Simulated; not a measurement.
BaLuCuS$_{3}$: geometry relaxation (part 1 of 3)

The run: geometry relaxation of BaLuCuS$_{3}$ (Cmcm, 12 atoms in the cell). Method and program: DFT PBE+U, scalar-relativistic, plane waves, PAW, Ueff = 3 eV on Cu d, no spin polarisation.

The structure derives from a Materials Project entry. It belongs to a series of runs on one base structure; here: Gd -> Lu on all its sites, cell and atoms relaxed.

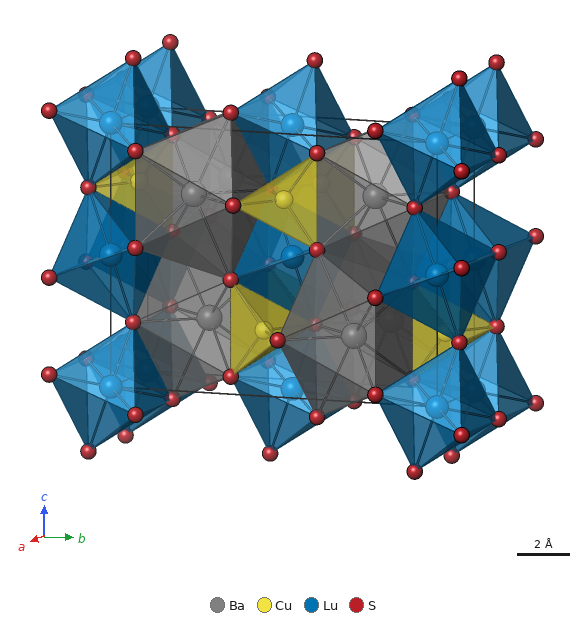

The structure as given in the input (polyhedral view of the cell 2 times as large as that of the calculation, set on its symmetry axes, seen slightly off an axis; polyhedra are completed across the faces of the cell). An atom can appear more than once, as a periodic image.

**The input**
```yaml
crystal:
  lattice:
    - [2.01652881, -6.7351423953, 0.0]
    - [2.01652881, 6.7351423953, 0.0]
    - [0.0, 0.0, 10.3244104581]
  atoms:
    - { symbol: Ba, position: [0.2543712259, 0.7456287741, 0.25] }
    - { symbol: Ba, position: [0.7456287741, 0.2543712259, 0.75] }
    - { symbol: Cu, position: [0.5306103934, 0.4693896066, 0.25] }
    - { symbol: Cu, position: [0.4693896066, 0.5306103934, 0.75] }
    - { symbol: Lu, position: [0.0, 0.0, 0.5] }
    - { symbol: Lu, position: [0.0, 0.0, 0.0] }
    - { symbol: S, position: [0.6321533186, 0.3678466814, 0.433654723] }
    - { symbol: S, position: [0.3678466814, 0.6321533186, 0.566345277] }
    - { symbol: S, position: [0.6321533186, 0.3678466814, 0.066345277] }
    - { symbol: S, position: [0.3678466814, 0.6321533186, 0.933654723] }
    - { symbol: S, position: [0.9314270144, 0.0685729856, 0.25] }
    - { symbol: S, position: [0.0685729856, 0.9314270144, 0.75] }
basis:
  ecutwfc: 420
kpoints:
  mp_grid: { grid: [6, 6, 4] }
hamiltonian:
  xc: pbe
  hubbard: { sites: [{ species: Cu, l: d, u_eff: 3.0 }] }
scf:
  occupations: { method: gaussian, width: 0.02 }
output:
  forces: true
  stress: true
  eigenvalues: true
relax:
  adjacent_minimum: "off"
  f_tol: 0.01
  max_steps: 50
  cell: { stress_tol: 0.1 }
```

Hardware: 8 threads of Arm Neoverse V1, 24 GiB of memory available, shared host.

Launch command:
```bash
dft run input.yaml --threads 8 --pin off --max-ram 14336MiB --backend cpu --events-out ev --progress --plain --runs-dir out
```

**Output**
```
Ba: projections on atomic orbitals take those of the free atom [Kr 4d10] 5s2 5p6 6s2, of charge +0.00 (hamiltonian.pseudopotentials.projection_atoms); the dataset's partial waves leave at most 9.7e-6 of an orbital's norm unspanned inside its sphere
Cu: projections on atomic orbitals take those of the free atom [Ne] 3s2 3p6 3d10 4s1, of charge +0.00 (hamiltonian.pseudopotentials.projection_atoms); the dataset's partial waves leave at most 2.0e-6 of an orbital's norm unspanned inside its sphere
Lu: projections on atomic orbitals take those of the free atom [Kr 4d10] 4f14 5s2 5p6 5d1 6s2, of charge +0.00 (hamiltonian.pseudopotentials.projection_atoms); the dataset's partial waves leave at most 5.1e-5 of an orbital's norm unspanned inside its sphere
S: projections on atomic orbitals take those of the free atom [Ne] 3s2 3p4, of charge +0.00 (hamiltonian.pseudopotentials.projection_atoms); the dataset's partial waves leave at most 1.6e-7 of an orbital's norm unspanned inside its sphere
Engine: dft, aarch64-unknown-linux-gnu
Pseudopotentials: kind: paw
Pseudopotential: Ba, paw, valence charge 10, recommended cutoff 420 eV (normal), Ba.paw
Pseudopotential: Cu, paw, valence charge 19, recommended cutoff 420 eV (normal), Cu.paw
Pseudopotential: Lu, paw, valence charge 25, recommended cutoff 420 eV (normal), Lu.paw
Pseudopotential: S, paw, valence charge 6, recommended cutoff 420 eV (normal), S.paw
Functional definition: PBE
  parameter kappa = 0.804
  parameter beta = 0.06672455060314922
  exchange = pbe_x(kappa = kappa, mu = beta*pi^2/3)
  correlation = pbe_c(beta = beta)
Crystal: 12 atoms, lattice volume = 280.444 Å³
Basis set: ecut = 420 eV, 5479 PW (Γ), exchange–correlation on 96×96×144 points (8 copies of the dense FFT grid, shifted against one another)
Bands: 87, of which v1, the nominal top of the filled ones, is band 72 counted from 1 (71 counted from 0)
Symmetry: 8 space group operations
Space group: Cmcm (ITA 63), of the structure as read, at distance tolerance 6.5e-5 Å
k-points: 39 of 144
Non-local potential: Ba, projectors of the file, l = 0: 3, l = 1: 2, l = 2: 2, l = 3: 2
Non-local potential: Cu, projectors of the file, l = 0: 3, l = 1: 2, l = 2: 3, l = 3: 1
Non-local potential: Lu, projectors of the file, l = 0: 3, l = 1: 2, l = 2: 2, l = 3: 3
Non-local potential: S, projectors of the file, l = 0: 2, l = 1: 2, l = 2: 2
PAW form: soft (Blöchl's): semilocal exchange-correlation on the pseudo side does not see the compensation charge
PAW one-centre angular grid: Ba, 194 points (default); XC on 64 Gauss nodes
PAW one-centre angular grid: Cu, 590 points (default); XC on 64 Gauss nodes
PAW one-centre angular grid: Lu, 590 points (default); XC on 64 Gauss nodes
PAW one-centre angular grid: S, 110 points (default); XC on 64 Gauss nodes
Initial density: superposition of atomic densities (chi_scale 0.1, normalization cell, long waves of neutral atoms under a Hubbard term (reshape's long-wave potential 0.02 eV rms, cloud 3.20 Å wide))
Initial wavefunctions: pseudopotential atomic-orbital guess
Functional: x = pbe(κ = 0.804, μ = 0.2195149727645171), c = pbe(β = 0.06672455060314922)
SCF iter   1: F=—  HF=-60054.564100 eV  |F-HF|=—  |Δ(HF+E_count)|=         —  Δρ=2.03e-1  dr2=1.09e2  ethr=3.10e-3  ⟨swp⟩=8.1  Hψ=17382  notcnv=0  defer=23
preconditioner: auto → Resta (q_TF=auto, 2.441 Å⁻¹)  ε∞=7.5  [insulator: Δε(μ)=0.033 eV  Ē_g=9.055 eV  σ=0.020 eV  W_gap=0.60  n_scr=72 (ndim 8)  ℏωp=23.0 eV  f_vac=0.000  D(μ)=3.96/eV (n_scr^D=14)  ε∞_Penn≈7.5]
SCF iter   2: F=—  HF=-60068.621545 eV  |F-HF|=—  |Δ(HF+E_count)|=    1.41e1  Δρ=1.83e-1  dr2=5.15e1  ethr=3.10e-3  ⟨swp⟩=5.5  Hψ=10301  notcnv=0  defer=313
SCF iter   3: F=—  HF=-60047.281713 eV  |F-HF|=—  |Δ(HF+E_count)|=    2.13e1  Δρ=5.72e-2  dr2=5.81e0  ethr=3.10e-3  ⟨swp⟩=4.9  Hψ=10070  notcnv=0  defer=363
SCF iter   4: F=—  HF=-60046.361474 eV  |F-HF|=—  |Δ(HF+E_count)|=   9.20e-1  Δρ=1.18e-2  dr2=4.76e-1  ethr=3.10e-3  ⟨swp⟩=2.2  Hψ=6937  notcnv=0  defer=359
SCF iter   5: F=—  HF=-60046.544815 eV  |F-HF|=—  |Δ(HF+E_count)|=   1.83e-1  Δρ=1.21e-2  dr2=2.98e-1  ethr=3.31e-4  ⟨swp⟩=4.6  Hψ=7787  notcnv=0  defer=361
SCF iter   6: F=—  HF=-60046.373180 eV  |F-HF|=—  |Δ(HF+E_count)|=   1.72e-1  Δρ=5.94e-3  dr2=8.49e-2  ethr=2.07e-4  ⟨swp⟩=4.0  Hψ=6311  notcnv=0  defer=361
SCF iter   7: F=—  HF=-60046.373929 eV  |F-HF|=—  |Δ(HF+E_count)|=   7.49e-4  Δρ=5.91e-3  dr2=5.82e-2  ethr=5.89e-5  ⟨swp⟩=3.8  Hψ=7242  notcnv=0  defer=354
SCF iter   8: F=—  HF=-60046.369253 eV  |F-HF|=—  |Δ(HF+E_count)|=   4.68e-3  Δρ=3.26e-3  dr2=1.93e-2  ethr=4.04e-5  ⟨swp⟩=2.1  Hψ=4875  notcnv=0  defer=354
SCF iter   9: F=—  HF=-60046.366983 eV  |F-HF|=—  |Δ(HF+E_count)|=   2.27e-3  Δρ=1.10e-3  dr2=2.41e-3  ethr=1.34e-5  ⟨swp⟩=2.0  Hψ=5404  notcnv=0  defer=354
SCF iter  10: F=—  HF=-60046.366690 eV  |F-HF|=—  |Δ(HF+E_count)|=   2.93e-4  Δρ=3.42e-4  dr2=2.65e-4  ethr=1.67e-6  ⟨swp⟩=2.0  Hψ=5073  notcnv=0  defer=354
SCF iter  11: F=—  HF=-60046.366650 eV  |F-HF|=—  |Δ(HF+E_count)|=   4.00e-5  Δρ=1.63e-5  dr2=9.07e-7  ethr=1.84e-7  ⟨swp⟩=2.0  Hψ=5320  notcnv=0  defer=354
SCF iter  12: F=—  HF=-60046.366987 eV  |F-HF|=—  |Δ(HF+E_count)|=   3.37e-4  Δρ=6.86e-6  dr2=1.78e-7  ethr=6.30e-10  ⟨swp⟩=3.1  Hψ=8316  notcnv=0  defer=354
SCF iter  13: F=-60046.366987 eV  HF=-60046.366987 eV  |F-HF|=6.48e-10  |Δ(HF+E_count)|=   6.67e-8  Δρ=1.69e-6  dr2=1.29e-8  ethr=6.94e-11  ⟨swp⟩=17.1  Hψ=27357  notcnv=0
SCF 1 converged in 13 iterations: F = -60046.366987 eV  dr2 = 1.29e-8
  greatest PAW one-centre occupation: 1.000 electrons in one spin orbital (limit 2), on the Cu atom at site 3 (counted from 0), in its partial waves of l = 0
relax step   1: F+E_penalty+E_count = -60046.36698722 eV  Δ(F+E_penalty+E_count) = +0.000e0 eV  max|allowed force component| = 3.767e-1 eV/Å  Δτ_max = 0.0000 Å  P = -1.774 GPa  Ω = 280.444 Å³  (13 SCF iters, dr2 threshold 1.00e-7 eV, accepted)
Crystal: 12 atoms, lattice volume = 266.849 Å³
Basis set: ecut = 420 eV, 5189 PW (Γ), exchange–correlation on 96×96×144 points (8 copies of the dense FFT grid, shifted against one another)
Initial density: handed on by an earlier stage of this run
Initial wavefunctions: those handed on with the density
iter 1 solved again at ethr=3.46e-4 eV; its pass at ethr=3.10e-3 eV (dr2=4.99e-1 eV) is discarded
SCF iter   1: F=—  HF=-60046.309112 eV  |F-HF|=—  |Δ(HF+E_count)|=         —  Δρ=1.23e-2  dr2=5.01e-1  ethr=3.46e-4  ⟨swp⟩=4.8  Hψ=24048  notcnv=0
preconditioner: auto → Resta (q_TF=auto, 2.462 Å⁻¹)  ε∞=7.6  [insulator: Δε(μ)=1.223 eV  Ē_g=9.189 eV  σ=0.020 eV  W_gap=1.00  n_scr=70 (ndim 8)  ℏωp=23.6 eV  f_vac=0.017  D(μ)=0.00/eV (n_scr^D=0)  ε∞_Penn≈7.6]
SCF iter   2: F=—  HF=-60046.229021 eV  |F-HF|=—  |Δ(HF+E_count)|=   8.01e-2  Δρ=8.72e-3  dr2=1.77e-1  ethr=3.46e-4  ⟨swp⟩=4.8  Hψ=6804  notcnv=0
SCF iter   3: F=—  HF=-60046.197647 eV  |F-HF|=—  |Δ(HF+E_count)|=   3.14e-2  Δρ=5.60e-3  dr2=9.27e-2  ethr=1.23e-4  ⟨swp⟩=4.0  Hψ=9695  notcnv=0  defer=358
SCF iter   4: F=—  HF=-60046.174682 eV  |F-HF|=—  |Δ(HF+E_count)|=   2.30e-2  Δρ=1.41e-3  dr2=4.75e-3  ethr=6.43e-5  ⟨swp⟩=4.3  Hψ=5821  notcnv=0  defer=358
SCF iter   5: F=—  HF=-60046.174913 eV  |F-HF|=—  |Δ(HF+E_count)|=   2.31e-4  Δρ=5.58e-4  dr2=6.44e-4  ethr=3.30e-6  ⟨swp⟩=3.6  Hψ=8955  notcnv=0  defer=365
SCF iter   6: F=—  HF=-60046.174982 eV  |F-HF|=—  |Δ(HF+E_count)|=   6.92e-5  Δρ=1.78e-4  dr2=7.31e-5  ethr=4.47e-7  ⟨swp⟩=3.2  Hψ=7995  notcnv=0  defer=359
SCF iter   7: F=—  HF=-60046.174960 eV  |F-HF|=—  |Δ(HF+E_count)|=   2.18e-5  Δρ=1.04e-4  dr2=2.34e-5  ethr=5.07e-8  ⟨swp⟩=3.0  Hψ=8051  notcnv=0  defer=359
SCF iter   8: F=—  HF=-60046.174970 eV  |F-HF|=—  |Δ(HF+E_count)|=   9.83e-6  Δρ=6.07e-5  dr2=8.27e-6  ethr=1.63e-8  ⟨swp⟩=2.8  Hψ=6150  notcnv=0  defer=359
SCF iter   9: F=—  HF=-60046.174971 eV  |F-HF|=—  |Δ(HF+E_count)|=   8.58e-7  Δρ=1.21e-5  dr2=3.85e-7  ethr=8.33e-10  ⟨swp⟩=17.3  Hψ=34182  notcnv=0
SCF iter  10: F=-60046.174971 eV  HF=-60046.174971 eV  |F-HF|=1.11e-8  |Δ(HF+E_count)|=   5.39e-8  Δρ=2.36e-6  dr2=1.63e-8  ethr=2.67e-10  ⟨swp⟩=9.1  Hψ=18730  notcnv=0
SCF 2 converged in 10 iterations: F = -60046.174971 eV  dr2 = 1.63e-8
relax step   2: F+E_penalty+E_count = -60046.17497065 eV  Δ(F+E_penalty+E_count) = +1.920e-1 eV  max|allowed force component| = 8.936e-1 eV/Å  Δτ_max = 0.1930 Å  P = +2.725 GPa  Ω = 266.849 Å³  energy of the carried Pulay correction = +2.377e-3 eV  (10 SCF iters, dr2 threshold 1.20e-6 eV, rejected (line search))
Crystal: 12 atoms, lattice volume = 273.446 Å³
Basis set: ecut = 420 eV, 5333 PW (Γ), exchange–correlation on 96×96×144 points (8 copies of the dense FFT grid, shifted against one another)
iter 1 solved again at ethr=1.83e-4 eV; its pass at ethr=3.10e-3 eV (dr2=2.64e-1 eV) is discarded
SCF iter   1: F=—  HF=-60046.581318 eV  |F-HF|=—  |Δ(HF+E_count)|=         —  Δρ=8.74e-3  dr2=2.67e-1  ethr=1.83e-4  ⟨swp⟩=3.9  Hψ=21743  notcnv=0
preconditioner: auto → Resta (q_TF=auto, 2.452 Å⁻¹)  ε∞=7.4  [insulator: Δε(μ)=1.483 eV  Ē_g=9.194 eV  σ=0.020 eV  W_gap=1.00  n_scr=70 (ndim 8)  ℏωp=23.3 eV  f_vac=0.018  D(μ)=0.00/eV (n_scr^D=0)  ε∞_Penn≈7.4]
SCF iter   2: F=—  HF=-60046.514997 eV  |F-HF|=—  |Δ(HF+E_count)|=   6.63e-2  Δρ=5.10e-3  dr2=1.09e-1  ethr=1.83e-4  ⟨swp⟩=4.9  Hψ=4971  notcnv=0
SCF iter   3: F=—  HF=-60046.498963 eV  |F-HF|=—  |Δ(HF+E_count)|=   1.60e-2  Δρ=2.02e-3  dr2=1.71e-2  ethr=7.59e-5  ⟨swp⟩=6.1  Hψ=8339  notcnv=0
SCF iter   4: F=—  HF=-60046.495356 eV  |F-HF|=—  |Δ(HF+E_count)|=   3.61e-3  Δρ=1.59e-3  dr2=4.59e-3  ethr=1.19e-5  ⟨swp⟩=3.7  Hψ=7034  notcnv=0  defer=350
SCF iter   5: F=—  HF=-60046.494780 eV  |F-HF|=—  |Δ(HF+E_count)|=   5.76e-4  Δρ=9.33e-4  dr2=2.27e-3  ethr=3.18e-6  ⟨swp⟩=3.4  Hψ=8027  notcnv=0  defer=350
SCF iter   6: F=—  HF=-60046.494277 eV  |F-HF|=—  |Δ(HF+E_count)|=   5.03e-4  Δρ=3.86e-4  dr2=4.85e-4  ethr=1.58e-6  ⟨swp⟩=2.0  Hψ=5093  notcnv=0  defer=350
SCF iter   7: F=—  HF=-60046.494187 eV  |F-HF|=—  |Δ(HF+E_count)|=   9.06e-5  Δρ=1.71e-4  dr2=8.96e-5  ethr=3.37e-7  ⟨swp⟩=2.3  Hψ=6066  notcnv=0  defer=350
SCF iter   8: F=—  HF=-60046.494141 eV  |F-HF|=—  |Δ(HF+E_count)|=   4.56e-5  Δρ=4.29e-5  dr2=7.27e-6  ethr=6.22e-8  ⟨swp⟩=2.2  Hψ=5921  notcnv=0  defer=350
SCF iter   9: F=—  HF=-60046.494464 eV  |F-HF|=—  |Δ(HF+E_count)|=   3.23e-4  Δρ=1.04e-5  dr2=3.67e-7  ethr=5.05e-9  ⟨swp⟩=2.8  Hψ=7008  notcnv=0  defer=350
SCF iter  10: F=—  HF=-60046.494464 eV  |F-HF|=—  |Δ(HF+E_count)|=   5.32e-8  Δρ=2.25e-6  dr2=1.69e-8  ethr=2.55e-10  ⟨swp⟩=2.2  Hψ=6041  notcnv=0  defer=350
SCF iter  11: F=—  HF=-60046.494464 eV  |F-HF|=—  |Δ(HF+E_count)|=   9.92e-9  Δρ=6.67e-7  dr2=2.40e-9  ethr=1.17e-11  ⟨swp⟩=3.1  Hψ=6546  notcnv=0  defer=350
SCF iter  12: F=-60046.494464 eV  HF=-60046.494464 eV  |F-HF|=1.53e-10  |Δ(HF+E_count)|=   1.38e-9  Δρ=3.28e-7  dr2=3.70e-10  ethr=1.00e-12  ⟨swp⟩=16.1  Hψ=27458  notcnv=0
SCF 3 converged in 12 iterations: F = -60046.494464 eV  dr2 = 3.70e-10
relax step   3: F+E_penalty+E_count = -60046.49446439 eV  Δ(F+E_penalty+E_count) = -1.275e-1 eV  max|allowed force component| = 9.197e-2 eV/Å  Δτ_max = 0.0737 Å  P = -0.149 GPa  Ω = 273.446 Å³  energy of the carried Pulay correction = +1.209e-3 eV  (12 SCF iters, accepted)
Crystal: 12 atoms, lattice volume = 273.794 Å³
Basis set: ecut = 420 eV, 5337 PW (Γ), exchange–correlation on 96×96×144 points (8 copies of the dense FFT grid, shifted against one another)
iter 1 solved again at ethr=2.88e-6 eV; its pass at ethr=3.10e-3 eV (dr2=4.14e-3 eV) is discarded
```

The PBE+U cell relaxation behind this (12 atoms in its input) took 1.7 min of wall time on 8 threads of Arm Neoverse V1. The machine was shared, and the program was a development build.
